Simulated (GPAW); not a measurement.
# A GW run on CdI2 (P-3m1) in GPAW, with inputs changed

What do changed inputs do to GW on CdI2 (P-3m1)?

Calculated with GPAW 26.7.0; PBE and many-body steps on it, plane waves.

### Step 1. The starting structure

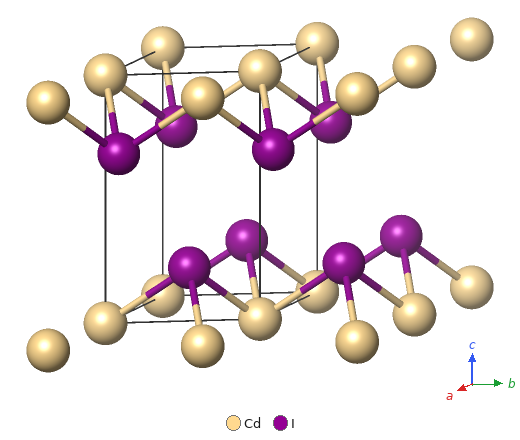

The starting structure, seen slightly off an axis (cadmium orange, iodine purple). 2×2×1 cells are drawn. Bonds to atoms that aren't drawn are left out. Some periodic images of atoms are drawn too.

As a file:

```
Cd I
1.0
     4.24400    0.00000    0.00000
    -2.12200    3.67541    0.00000
     0.00000    0.00000    6.85900
Cd I
1 2
Direct
  0.00000 0.00000 0.00000
  0.33333 0.66667 0.24920
  0.66667 0.33333 0.75080
```

The cell and positions come from the Crystallography Open Database and are kept as given unless a step says otherwise. Spin-orbit coupling is left out unless a step names it.

### Step 2. Base

This step: GPAW 26.7.0; G0W0 on PBE, plane waves, PAW.

G0W0 replaces the xc potential by the self-energy, built once from these orbitals. Only a window of levels is corrected, while the sums run over the empty bands that the input names.

File run.py:

```python
import json
import numpy as np
from gpaw.mpi import world
from gpaw.response.g0w0 import G0W0

gw = G0W0('full.gpw',
    filename='gw',
    kpts=[0, 1],
    bands=(11, 15),
    ecut=39,
    nbands=59,
    integrate_gamma='WS',
    ppa=True)
gw.calculate()
res = {mode: {k: v for k, v in r.items() if k != 'sigma_eskwn'}
       for mode, r in gw.all_results.items()}

if world.rank == 0:
    with open('result.json', 'w') as f:
        json.dump(res, f, default=lambda x: x.tolist())
```

The run is started by

```bash
mpirun -n 4 gpaw python run.py
```

Numbers of over 12 decimals in the logs are rounded to 6 here.

Log:

```text
Using integrator: PointIntegrator
FrequencyGridDescriptor(from 0.000+0.000j to 0.000+27.211j eV, 2 points)
Nonperiodic BCs:  [False False False]
Using integrator: PointIntegrator
FrequencyGridDescriptor(from 0.000+0.000j to 0.000+27.211j eV, 2 points)
Nonperiodic BCs:  [False False False]
  ___  _ _ _
 |   || | | |
 | | || | | |
 |__ ||_____|
 |___|

BZ k-points: Symmetries present (total): 12

  [... matrices ...]
18 k-points: 3 x 3 x 2 Monkhorst-Pack grid + [0.000000,0.000000,1/4]
6 k-points in the irreducible part of the Brillouin zone
       k-points in crystal coordinates                weights
   0:     0.00000000    0.00000000    0.00000000          1/18
   1:     0.00000000    0.00000000    0.50000000          1/18
   2:     0.33333333    0.00000000    0.00000000          6/18
   3:     0.33333333    0.00000000    0.50000000          6/18
   4:     0.33333333    0.33333333    0.00000000          2/18
   5:     0.33333333    0.33333333    0.50000000          2/18

Distributing spins, k-points and bands (1 x 2 x 4) over 4 processes
Number of blocks: 1

Quasi particle states:
k-points (IBZ indices): [0, 1]
Band range: (11, 15)
  [... matrices ...]
Computational parameters:
Plane wave cut-off: 39 eV
Number of bands: 59
Coulomb cutoff: None
Broadening: 0.1 eV

fxc modes: GW
Kernel: RPA
Using Godby-Needs plasmon-pole approximation:
  Fitting energy: i*E0, E0 = 1.000 Hartree
Summing all q:

Calculating screened Coulomb potential
No Coulomb truncation
FrequencyGridDescriptor(from 0.000+0.000j to 0.000+27.211j eV, 2 points)
Removing empty qpoint cache files...

Calculating chi0 body with:
    Ground state adapter containing:
    Number of spins: 1
    Number of kpoints: 18
    Number of irreducible kpoints: 6
    Number of completely occupied states: 13
    Number of partially occupied states: 13
    Occupied states memory: 3.061752 M / cpu

    Linear response parametrization:
    q_c: [0.0, 0.0, 0.0]
    Number of frequency points: 2
    Planewave cutoff: 39.0
    Number of bands: 59
    Number of planewaves: 55
    Broadening (eta): 1e-06
    comm.size: 4
    kncomm.size: 4
    blockcomm.size: 1

    Memory estimate of potentially large arrays:
        chi0_wGG: 0.092316 M / cpu
Integrating chi0 body.

Symmetries of q_c:
    Direct symmetries (Uq -> q): 12
    Indirect symmetries (TUq -> q): 0
In total 12 allowed symmetries.

  [... matrices ...]
6 groups of equivalent kpoints. 66.666667% reduction.

Integral kind: response function
Integrating chi0 head and wings.

Symmetries of q_c:
    Direct symmetries (Uq -> q): 12
    Indirect symmetries (TUq -> q): 0
In total 12 allowed symmetries.

  [... matrices ...]
6 groups of equivalent kpoints. 66.666667% reduction.

Integral kind: response function wings

Calculating chi0 body with:
    Ground state adapter containing:
    Number of spins: 1
    Number of kpoints: 18
    Number of irreducible kpoints: 6
    Number of completely occupied states: 13
    Number of partially occupied states: 13
    Occupied states memory: 3.061752 M / cpu

[... the further q-points ...]

Results:
f:      Occupation numbers
eps:     KS-eigenvalues [eV]
vxc:     KS vxc [eV]
exx:     Exact exchange [eV]
sigma:   Self-energies [eV]
dsigma:  Self-energy derivatives
Z:       Renormalization factors
qp:      QP-energies [eV]

k-point 0 (0): (0.000, 0.000, 0.000)                GW
band       f     eps     vxc     exx   sigma  dsigma       Z      qp
                                                                   GW
  11   1.000   2.746 -16.015 -18.843   2.471  -0.246   0.802   2.459
  12   1.000   2.758 -15.114 -17.773   2.387  -0.246   0.803   2.540
  13   0.000   5.396 -13.292  -9.172  -2.889  -0.215   0.823   6.410
  14   0.000   7.359  -9.936  -5.792  -3.312  -0.212   0.825   8.046

k-point 1 (1): (0.000, 0.000, 0.500)                GW
band       f     eps     vxc     exx   sigma  dsigma       Z      qp
                                                                   GW
  11   1.000   2.892 -16.234 -19.005   2.451  -0.244   0.804   2.635
  12   1.000   2.892 -16.234 -19.005   2.451  -0.244   0.804   2.635
  13   0.000   6.519 -14.884 -10.473  -2.865  -0.226   0.816   7.781
  14   0.000   7.413 -10.297  -6.073  -3.338  -0.213   0.825   8.144
```

Run time: 9.8 s. Hardware: 4 MPI ranks of Arm Neoverse V1, shared host; peak memory 1.2 GiB; 39 s of CPU time.

This step gave:

| Property | Result |
| --- | --- |
| G0W0 gap on the points computed | 3.775 eV |
| least direct G0W0 gap on the computed points | 3.870 eV |
| Z at the valence top | 0.8037 |
| Z at the conduction bottom | 0.8233 |
| starting gap on the mesh | 2.504 eV |
| k of the valence top | 0, 0, 0.5 |
| k of the conduction bottom | 0, 0, 0 |

The gap on the mesh goes from 2.50 eV to 3.78 eV, a correction of +1.27 eV.

### Step 3. Fewer bands

Edit run.py of step 2 so:

```diff
@@ -9,4 +9,4 @@
     bands=(11, 15),
-    ecut=39,
-    nbands=59,
+    ecut=52,
+    nbands=17,
     integrate_gamma='WS',
```

The run is started by

```bash
mpirun -n 4 gpaw python run.py
```

Log:

```text
Using integrator: PointIntegrator
FrequencyGridDescriptor(from 0.000+0.000j to 0.000+27.211j eV, 2 points)
Nonperiodic BCs:  [False False False]
Using integrator: PointIntegrator
FrequencyGridDescriptor(from 0.000+0.000j to 0.000+27.211j eV, 2 points)
Nonperiodic BCs:  [False False False]
  ___  _ _ _
 |   || | | |
 | | || | | |
 |__ ||_____|
 |___|

BZ k-points: Symmetries present (total): 12

  [... matrices ...]
18 k-points: 3 x 3 x 2 Monkhorst-Pack grid + [0.000000,0.000000,1/4]
6 k-points in the irreducible part of the Brillouin zone
       k-points in crystal coordinates                weights
   0:     0.00000000    0.00000000    0.00000000          1/18
   1:     0.00000000    0.00000000    0.50000000          1/18
   2:     0.33333333    0.00000000    0.00000000          6/18
   3:     0.33333333    0.00000000    0.50000000          6/18
   4:     0.33333333    0.33333333    0.00000000          2/18
   5:     0.33333333    0.33333333    0.50000000          2/18

Distributing spins, k-points and bands (1 x 2 x 4) over 4 processes
Number of blocks: 1

Quasi particle states:
k-points (IBZ indices): [0, 1]
Band range: (11, 15)
  [... matrices ...]
Computational parameters:
Plane wave cut-off: 52 eV
Number of bands: 17
Coulomb cutoff: None
Broadening: 0.1 eV

fxc modes: GW
Kernel: RPA
Using Godby-Needs plasmon-pole approximation:
  Fitting energy: i*E0, E0 = 1.000 Hartree
Summing all q:

Calculating screened Coulomb potential
No Coulomb truncation
FrequencyGridDescriptor(from 0.000+0.000j to 0.000+27.211j eV, 2 points)
Removing empty qpoint cache files...

Calculating chi0 body with:
    Ground state adapter containing:
    Number of spins: 1
    Number of kpoints: 18
    Number of irreducible kpoints: 6
    Number of completely occupied states: 13
[...]
q_c: [0.0, 0.0, 0.0]
    Number of frequency points: 2
    Planewave cutoff: 52.0
    Number of bands: 17
    Number of planewaves: 99
    Broadening (eta): 1e-06
    comm.size: 4
    kncomm.size: 4
    blockcomm.size: 1

    Memory estimate of potentially large arrays:
        chi0_wGG: 0.299103 M / cpu
Integrating chi0 body.

Symmetries of q_c:
    Direct symmetries (Uq -> q): 12
    Indirect symmetries (TUq -> q): 0
In total 12 allowed symmetries.

  [... matrices ...]
6 groups of equivalent kpoints. 66.666667% reduction.

Integral kind: response function
Integrating chi0 head and wings.

Symmetries of q_c:
    Direct symmetries (Uq -> q): 12
    Indirect symmetries (TUq -> q): 0
In total 12 allowed symmetries.

  [... matrices ...]
6 groups of equivalent kpoints. 66.666667% reduction.

Integral kind: response function wings

Calculating chi0 body with:
    Ground state adapter containing:
    Number of spins: 1
    Number of kpoints: 18
    Number of irreducible kpoints: 6
    Number of completely occupied states: 13
    Number of partially occupied states: 13
    Occupied states memory: 3.061752 M / cpu

[... the further q-points ...]

Results:
f:      Occupation numbers
eps:     KS-eigenvalues [eV]
vxc:     KS vxc [eV]
exx:     Exact exchange [eV]
sigma:   Self-energies [eV]
dsigma:  Self-energy derivatives
Z:       Renormalization factors
qp:      QP-energies [eV]

k-point 0 (0): (0.000, 0.000, 0.000)                GW
band       f     eps     vxc     exx   sigma  dsigma       Z      qp
                                                                   GW
  11   1.000   2.746 -16.015 -18.843   2.792  -0.252   0.799   2.717
  12   1.000   2.758 -15.114 -17.773   2.757  -0.257   0.796   2.836
  13   0.000   5.396 -13.292  -9.172  -1.447  -0.194   0.837   7.635
[...]
k-point 1 (1): (0.000, 0.000, 0.500)                GW
band       f     eps     vxc     exx   sigma  dsigma       Z      qp
                                                                   GW
[...]
13   0.000   6.519 -14.884 -10.473  -1.447  -0.215   0.823   8.959
  14   0.000   7.413 -10.297  -6.073  -1.529  -0.167   0.857   9.723
```

Run time: 6.3 s. Hardware: 4 MPI ranks; peak memory 1.2 GiB; 25 s of CPU time.

This step gave:

- G0W0 gap on the points computed: 4.738 eV
- least direct G0W0 gap on the computed points: 4.799 eV
- Z at the valence top: 0.8014
- Z at the conduction bottom: 0.8374
- starting gap on the mesh: 2.504 eV
- k of the valence top: 0, 0, 0.5
- k of the conduction bottom: 0, 0, 0

### Step 4. Response cutoff of 2 eV

Edit run.py of step 3 so:

```diff
@@ -9,4 +9,4 @@
     bands=(11, 15),
-    ecut=52,
-    nbands=17,
+    ecut=2,
+    nbands=33,
     integrate_gamma='WS',
```

The run is started by

```bash
mpirun -n 4 gpaw python run.py
```

Log:

```text
Using integrator: PointIntegrator
FrequencyGridDescriptor(from 0.000+0.000j to 0.000+27.211j eV, 2 points)
Nonperiodic BCs:  [False False False]
Using integrator: PointIntegrator
FrequencyGridDescriptor(from 0.000+0.000j to 0.000+27.211j eV, 2 points)
Nonperiodic BCs:  [False False False]
  ___  _ _ _
 |   || | | |
 | | || | | |
 |__ ||_____|
 |___|

BZ k-points: Symmetries present (total): 12

  [... matrices ...]
18 k-points: 3 x 3 x 2 Monkhorst-Pack grid + [0.000000,0.000000,1/4]
6 k-points in the irreducible part of the Brillouin zone
       k-points in crystal coordinates                weights
   0:     0.00000000    0.00000000    0.00000000          1/18
   1:     0.00000000    0.00000000    0.50000000          1/18
   2:     0.33333333    0.00000000    0.00000000          6/18
   3:     0.33333333    0.00000000    0.50000000          6/18
   4:     0.33333333    0.33333333    0.00000000          2/18
   5:     0.33333333    0.33333333    0.50000000          2/18

Distributing spins, k-points and bands (1 x 2 x 4) over 4 processes
Number of blocks: 1

Quasi particle states:
k-points (IBZ indices): [0, 1]
Band range: (11, 15)
  [... matrices ...]
Computational parameters:
Plane wave cut-off: 2 eV
Number of bands: 33
Coulomb cutoff: None
Broadening: 0.1 eV

fxc modes: GW
Kernel: RPA
Using Godby-Needs plasmon-pole approximation:
  Fitting energy: i*E0, E0 = 1.000 Hartree
Summing all q:

Calculating screened Coulomb potential
No Coulomb truncation
FrequencyGridDescriptor(from 0.000+0.000j to 0.000+27.211j eV, 2 points)
Removing empty qpoint cache files...

Calculating chi0 body with:
    Ground state adapter containing:
    Number of spins: 1
    Number of kpoints: 18
    Number of irreducible kpoints: 6
    Number of completely occupied states: 13
    Number of partially occupied states: 13
    Occupied states memory: 3.061752 M / cpu

    Linear response parametrization:
    q_c: [0.0, 0.0, 0.0]
    Number of frequency points: 2
    Planewave cutoff: 2.0
    Number of bands: 33
    Number of planewaves: 1
    Broadening (eta): 1e-06
    comm.size: 4
    kncomm.size: 4
    blockcomm.size: 1

    Memory estimate of potentially large arrays:
        chi0_wGG: 3.0517578125e-05 M / cpu
Integrating chi0 body.

Symmetries of q_c:
    Direct symmetries (Uq -> q): 12
    Indirect symmetries (TUq -> q): 0
In total 12 allowed symmetries.

  [... matrices ...]
6 groups of equivalent kpoints. 66.666667% reduction.

Integral kind: response function
Integrating chi0 head and wings.

Symmetries of q_c:
    Direct symmetries (Uq -> q): 12
    Indirect symmetries (TUq -> q): 0
In total 12 allowed symmetries.

  [... matrices ...]
6 groups of equivalent kpoints. 66.666667% reduction.

Integral kind: response function wings

Calculating chi0 body with:
    Ground state adapter containing:
    Number of spins: 1
    Number of kpoints: 18
    Number of irreducible kpoints: 6
    Number of completely occupied states: 13
    Number of partially occupied states: 13
    Occupied states memory: 3.061752 M / cpu

    Linear response parametrization:
    q_c: [0.0, 0.0, 0.5]
    Number of frequency points: 2
    Planewave cutoff: 2.0
    Number of bands: 33
    Number of planewaves: 2
    Broadening (eta): 1e-06
    comm.size: 4
    kncomm.size: 4
    blockcomm.size: 1

    Memory estimate of potentially large arrays:
        chi0_wGG: 0.00012207 M / cpu
Integrating chi0 body.

Symmetries of q_c:
    Direct symmetries (Uq -> q): 12
    Indirect symmetries (TUq -> q): 0
In total 12 allowed symmetries.

  [... matrices ...]
6 groups of equivalent kpoints. 66.666667% reduction.

Integral kind: response function

[... 2 further calls ...]

--- the script ended with ---
ValueError: zero-size array to reduction operation maximum which has no identity
```

Wall time 15 s (4 MPI ranks); peak memory 1 GiB.

The run stopped with an error after 15 s.

The program's words: ValueError: zero-size array to reduction operation maximum which has no identity

The fault put into this input: response cutoff of 2 eV.

### Step 5. Side by side

Times are wall times on 4 MPI ranks of Arm Neoverse V1, shared host, good to a factor of about two.

```tsv
run	mesh	bands	screening cutoff (eV)	DFT gap (eV)	gap on the mesh (eV)	direct (eV)	time
base	3×3×2	59	39	2.504	3.775	3.870	9.8 s
fewer bands	3×3×2	17	52	2.504	4.738	4.799	6.3 s
```

### Step 6. Outcome

```
base         : 3.775 eV
fewer bands  : 4.738 eV
known limits : not at the basis limit; no spin-orbit coupling; coarse k mesh
```

What this shows: Fewer bands: +0.963 eV against base (keys changed: ecut_chi and nbands; the shift is their joint effect). Bands and cutoff are finite, so the gap is not at the basis limit. The miss can reach some tenths of an eV and take either sign; the mesh is an error of its own. These stock PAW sets were not made for GW; the filled d or f shell of I lies in the frozen core, which bears on start and correction. In the G0W0 runs levels were corrected at 2 k points alone, so a gap called «on the mesh» is the least over those, and an edge elsewhere would be missed. A denser mesh or path gives a starting gap of 2.40 eV: the GW mesh misses a band edge, so its gaps are not the fundamental one. The 3×3×2 mesh is coarse for this cell, which bears on the long-range parts of exchange and screening. The many-body steps are scalar-relativistic: spin-orbit coupling is not in them.

[Paths, hosts, dates, memory and timing lines, banners, echoed tables and standing remarks are left out of the program output.]

[Logs are printed without paths, hosts, clocks, repeated set-up lines and the standing remarks that a program may print on its own settings, such as how far it seeks lower states.]

[Runs of the session that timed out or met a known fault of the program may be left out.]

[Hosts, paths, dates, database ids (printed as entryN), source tags and the programs' standing remarks are cut or masked in the printed files.]
